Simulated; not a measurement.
# Magnetic order in a calculation of EuRh₂Si₂

EuRh₂Si₂ (space group I4/mmm, No. 139). Collinear spins, PBE+U. Red arrows stand for moments up, blue ones for moments down; the arrows' direction in space is only a way to draw them. Other atoms are drawn small. Thin lines mark a cell that repeats in the calculation.

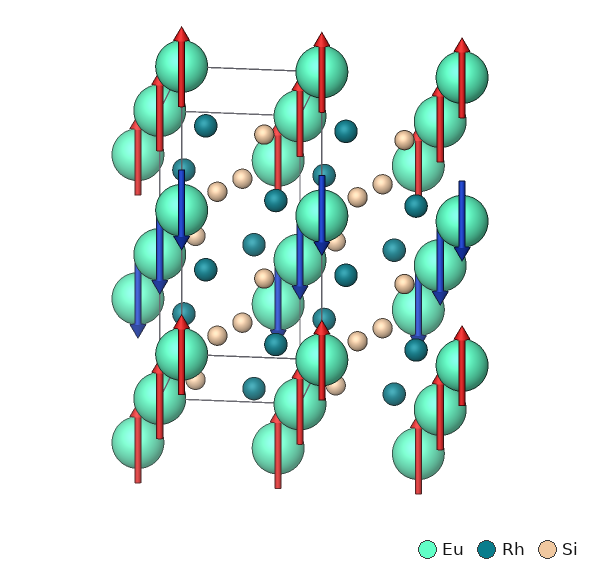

The Eu atoms carry 6.87 μB each, as the program attributes them to the atoms. Counted once each, as many moments point up as down, so the order is antiferromagnetic; the picture shows some atoms more than once. Seen from any one Eu atom, of the 4 Eu at 4.10 Å, 2 are parallel and 2 antiparallel; all four Eu at 5.79 Å are antiparallel; of the 8 Eu at 5.88 Å, 4 are parallel and 4 antiparallel. Whether this order is the lowest in energy takes runs of other orders to tell.

The run (SCF, PBE+U, spin-polarised, EuSi2Rh2, 10 atoms, k-mesh 10×5×10, cutoff 420 eV) took 65 s on 4 threads of Arm Neoverse V1, shared host.
